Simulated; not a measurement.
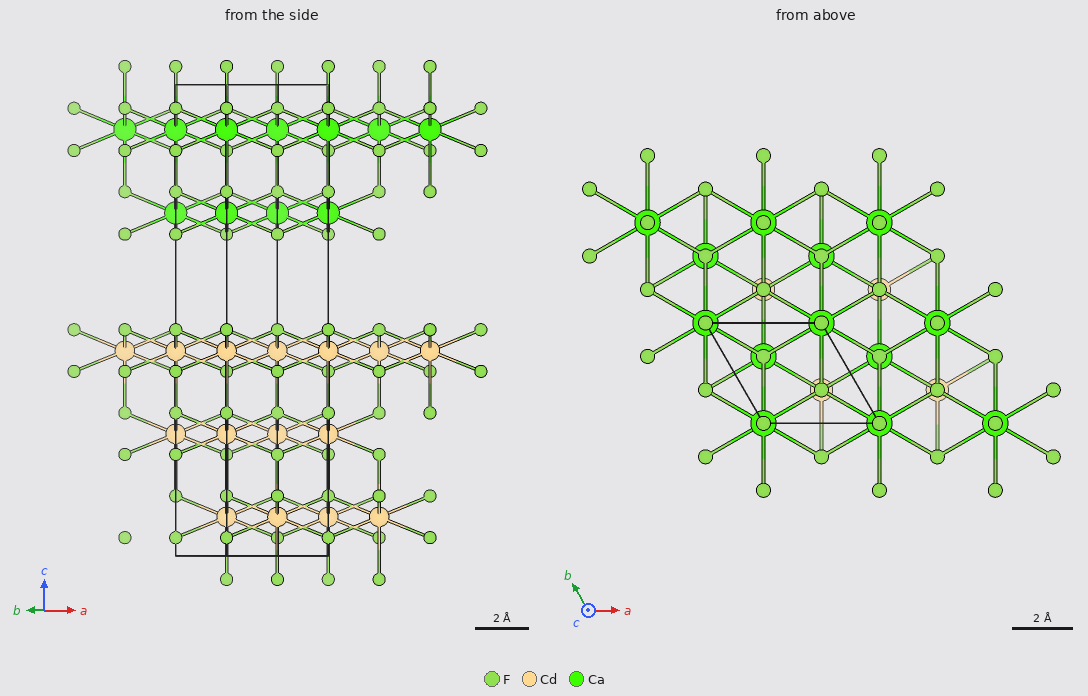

A ball-and-stick picture of a periodic stack of two materials, seen from the side and from above; the box is the simulation cell in a reduced setting, and 2×2 cells are drawn in the plane (a layer on the cell's face shows at both ends).

Question: What does the stack consist of?

Answer: CdF2 (1 1 1) (Fm-3m, 9 atoms) and CaF2 (1 1 1) (Fm-3m, 6 atoms).

Question: Give the in-plane cell and the period of the stack.

Answer: The in-plane vectors are 3.88 and 3.88 Å long, those of CdF2, to which CaF2 is strained; the stack repeats after 18.0 Å.

The atoms and the stacking vector were relaxed with the program, DFT PBE, scalar-relativistic, plane waves, PAW, the in-plane cell held. The two parents, named as they started, are listed structures, not always the stable forms, and thin layers can change their stacking on relaxation.

Timing: the PBE cell relaxation behind this (15 atoms in its input) took 9 min of wall time on 4 threads of AMD EPYC (Zen 3), with a peak memory of 1 GiB. The host was shared with other jobs. The program was a development build.
